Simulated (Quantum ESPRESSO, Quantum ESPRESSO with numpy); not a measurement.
# ZrO2 (Cubic zirconia): polar coupling, polarons and model mobilities, part 2 of 2

Estimate the carrier mobilities of ZrO2 (Cubic zirconia) from masses, dielectric constants, phonons and deformation potentials.

Quantum ESPRESSO 7.5; DFT PBE, scalar-relativistic, plane waves, PseudoDojo norm-conserving pseudopotentials.

So far, mean eps_0 (ions relaxed, fixed cell): step 6 (dynmat.x) 40.0.

The database entry behind the starting cell differs from later determinations by our own check (about 0.5 % short), so it need not match the best structure at ambient conditions.

### Step 8. Polaron and mobility models

The masses and dielectric data now enter closed formulas: Feynman's polaron for polar coupling, and, with the potentials and the stiffness, relaxation times for acoustic, polar and impurity scattering.

This step: DFT PBE, scalar-relativistic, plane waves, PseudoDojo norm-conserving pseudopotentials (Quantum ESPRESSO with numpy post-processing).

Numbers from this step:

- electron hydrogenic level: 7.79 meV, effective-mass donor or acceptor, conductivity mass and static constant
- electron bohr radius: 23.1 Å
- hole hydrogenic level: 6.01 meV, effective-mass donor or acceptor, conductivity mass and static constant
- hole bohr radius: 29.9 Å
- Fröhlich estimate of the gap shift: -342 meV, zero-point, weak-coupling estimate
- Wannier exciton binding: 165, 3.39 meV, with eps_inf and with eps_static

Parabolic valleys; elastic rates added, polar scattering with in-scattering (Rode's ladder). Electrons at 300 K, model:

| n = N_ionised (cm^-3) | mobility (cm²/Vs) | \|S\| (uV/K) | conductivity (S/cm) | power factor (uW/cm K²) |
| --- | --- | --- | --- | --- |
| 1.00e15 | 92.4 | 1103 | 0.0148 | 0.018 |
| 1.00e16 | 92.3 | 905 | 0.148 | 0.121 |
| 1.00e17 | 91.7 | 707 | 1.47 | 0.734 |
| 1.00e18 | 87.9 | 510 | 14.1 | 3.67 |
| 1.00e19 | 74.2 | 317 | 119 | 11.9 |
| 1.00e20 | 45.5 | 128 | 729 | 12 |

Parabolic valleys; elastic rates added, polar scattering with in-scattering (Rode's ladder). Holes at 300 K, model:

| n = N_ionised (cm^-3) | mobility (cm²/Vs) | \|S\| (uV/K) | conductivity (S/cm) | power factor (uW/cm K²) |
| --- | --- | --- | --- | --- |
| 1.00e15 | 90.2 | 1182 | 0.0145 | 0.0202 |
| 1.00e16 | 90.2 | 983 | 0.144 | 0.14 |
| 1.00e17 | 89.7 | 785 | 1.44 | 0.886 |
| 1.00e18 | 87.1 | 588 | 14 | 4.83 |
| 1.00e19 | 77 | 394 | 123 | 19.2 |
| 1.00e20 | 56.7 | 201 | 908 | 36.7 |

Isotropic Froehlich model, one effective LO mode; binding, v, w, mass and radius near 0 K, while the mobility takes v and w at 300 K. Polarons, by row:

| carrier | Froehlich alpha | alpha hw (meV) | Feynman binding energy (meV) | v | w | model mass v²/w² (band masses) | radius (Å) | Hellwarth mobility at 300 K (cm²/Vs) |
| --- | --- | --- | --- | --- | --- | --- | --- | --- |
| electron | 1.92 | 156 | 161 | 3.19 | 2.68 | 1.41 | 12.4 | 23.1 |
| hole | 2.29 | 186 | 192 | 3.25 | 2.62 | 1.53 | 9.46 | 22.9 |

300 K, model. The mobility by carriers; values in cm²/Vs:

| carriers (cm^-3) | electron, mobility | hole, mobility |
| --- | --- | --- |
| 1.0e15 | 92.4 | 90.2 |
| 1.0e16 | 92.3 | 90.2 |
| 1.0e17 | 91.7 | 89.7 |
| 1.0e18 | 87.9 | 87.1 |
| 1.0e19 | 74.2 | 77 |
| 1.0e20 | 45.5 | 56.7 |

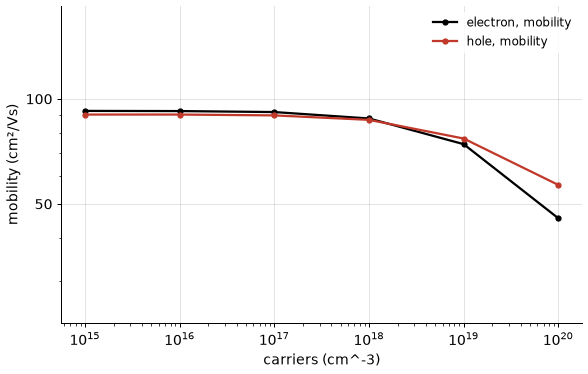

Mobility, plotted against carriers.

Models at n = N_ionised = 1e16 cm^-3; no intervalley or optical deformation scattering. Table of electron mobility by temperature; values in cm²/Vs:

| temperature (K) | Hellwarth polaron | acoustic | polar optical | impurity | total |
| --- | --- | --- | --- | --- | --- |
| 100 | 4940 | 30500 | 57300 | 74600 | 12400 |
| 150 | 307 | 16600 | 2540 | 1.2e5 | 2070 |
| 200 | 81.5 | 10800 | 515 | 1.8e5 | 484 |
| 300 | 23.1 | 5880 | 94.2 | 3.0e5 | 92.3 |
| 400 | 12.7 | 3820 | 37.6 | 4.4e5 | 37.1 |
| 500 | 9.02 | 2730 | 21.2 | 5.9e5 | 21 |
| 700 | 6.14 | 1650 | 11.1 | 9.2e5 | 11 |

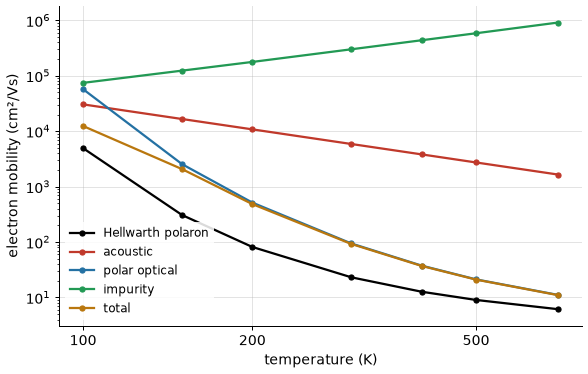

Electron mobility, plotted against temperature.

Models at n = N_ionised = 1e16 cm^-3; no intervalley or optical deformation scattering. Table of hole mobility by temperature; values in cm²/Vs:

| temperature (K) | Hellwarth polaron | acoustic | polar optical | impurity | total |
| --- | --- | --- | --- | --- | --- |
| 100 | 4920 | 4690 | 62400 | 1.1e5 | 3710 |
| 150 | 305 | 2550 | 2770 | 1.8e5 | 1230 |
| 200 | 80.9 | 1660 | 561 | 2.6e5 | 401 |
| 300 | 22.9 | 902 | 103 | 4.5e5 | 90.2 |
| 400 | 12.6 | 586 | 40.9 | 6.5e5 | 37.8 |
| 500 | 8.97 | 419 | 23.1 | 8.8e5 | 21.7 |
| 700 | 6.15 | 253 | 12 | 1.4e6 | 11.5 |

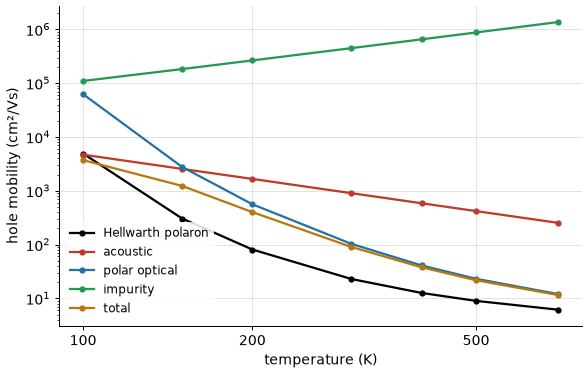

Hole mobility against temperature.

Formulas: α = (e²/4πε₀ħ)(1/ε∞ − 1/ε₀)√(m/2ħω) with the density-of-states mass of one valley; Feynman's variational v and w at temperature (Ōsaka), with Hellwarth's mobility on the conductivity mass; acoustic rate ∝ D² kT g(E)/C; Brooks–Herring impurities; elastic rates added at each energy, and the polar term solved with its in-scattering on Rode's ladder of energies E ± ħω; hydrogenic level 13.6 eV · m/ε₀² on the conductivity mass.

The models took:

| Quantity | Value |
| --- | --- |
| masses from | DFT PBE, scalar-relativistic, plane waves, PseudoDojo norm-conserving pseudopotentials  |
| coupling from | DFT PBE, scalar-relativistic, plane waves, PseudoDojo norm-conserving pseudopotentials  |
| ε∞ | 5.743  |
| ε static | 40.05  |
| LO energy | 81.2 meV, effective (Hellwarth-Biaggio B) |
| longitudinal modulus | 435.3 GPa |
| potential reference | deepest semicore band  |
| electron DOS mass | 0.989 m_e, one valley and band |
| electron conductivity mass | 0.918 m_e |
| electron valleys or bands | 2  |
| electron deformation potential | 2.24 eV (0.5 at least) |
| hole DOS mass | 1.4 m_e, one valley and band |
| hole conductivity mass | 0.709 m_e |
| hole valleys or bands | 3  |
| hole deformation potential | 5.01 eV (0.5 at least) |

### Step 9. Summary of results

```yaml
electron_polaron: α = 1.92, binding 161 meV, Hellwarth mobility (polar modes) 23.1 cm²/Vs at 300 K
hole_polaron: α = 2.29, binding 192 meV, Hellwarth mobility (polar modes) 22.9 cm²/Vs at 300 K
electron_mobility_model_300_k_1e17_cm_minus3: 91.7 cm²/Vs
hole_mobility_model_300_k_1e17_cm_minus3: 89.7 cm²/Vs
electron_hydrogenic_level: 7.79 meV, effective-mass donor or acceptor, conductivity mass and static constant
electron_bohr_radius: 23.1 Å
hole_hydrogenic_level: 6.01 meV, effective-mass donor or acceptor, conductivity mass and static constant
hole_bohr_radius: 29.9 Å
froehlich_estimate_of_the_gap_shift: -342 meV, zero-point, weak-coupling estimate
wannier_exciton_binding: 165, 3.39 meV, with eps_inf and with eps_static
```

Both carriers couple with intermediate strength, and form large polarons of raised mass. The continuum model cannot tell whether a carrier traps itself on a few atoms, as holes do in many halides and oxides. Two models stand side by side: the polaron model dresses the carrier and counts polar modes alone, while the relaxation-time model keeps the bare mass and adds acoustic and impurity scattering, so their mobilities need not agree. Hellwarth's formula also reads low where kT is well under the phonon energy, by about 3kT/2ħω. For electrons at 300 K and 1e16 cm⁻³ the polar optical scattering limits the model's mobility. For holes at 300 K and 1e16 cm⁻³ the polar optical scattering limits the model's mobility. These are closed-form models on parabolic, isotropic bands, good for trends. They leave out intervalley, optical deformation and piezoelectric scattering, so where polar coupling is weak the mobilities can be several times too high, for holes up to ten times. Semilocal functionals usually give gaps that are too small, and light masses that are too light along with them. Spin–orbit coupling is left out, which can shift and split bands of the heavier elements.

Measured cost of this study's runs, whether or not they are used above (PBE, ZrO2, 3 atoms, cutoff 84 Ry), on shared hosts:

| program | run | k-mesh | hardware | runs | wall time |
| --- | --- | --- | --- | --- | --- |
| Quantum ESPRESSO's pw.x | SCF | 8×8×8 | 8 MPI ranks of Intel Xeon 6975P-C (Granite Rapids) | 1 | 4.2 s |
| Quantum ESPRESSO's pw.x | bands at fixed density | – | 8 MPI ranks of Intel Xeon 6975P-C (Granite Rapids) | 1 | 9.4 s |
| Quantum ESPRESSO's ph.x | phonons by linear response | 8×8×8 | 8 MPI ranks of Intel Xeon 6975P-C (Granite Rapids) | 1 | 46 s |
| Quantum ESPRESSO's dynmat.x | zone-centre modes, IR and Raman | 8×8×8 | 1 thread of Intel Xeon 6975P-C (Granite Rapids) | 2 | 0.63 to 0.64 s each |

Each time is that of one step. Some steps read the files of earlier runs, which need not all be listed here.

[Launcher and loader lines and one remark on files are left out of these logs.]

[Logs are printed without paths, hosts, clocks, repeated set-up lines and the standing remarks that a program may print on its own settings, such as how far it seeks lower states.]

[Hosts, paths, dates, database ids (printed as entryN), source tags and the programs' standing remarks are cut or masked in the printed files.]
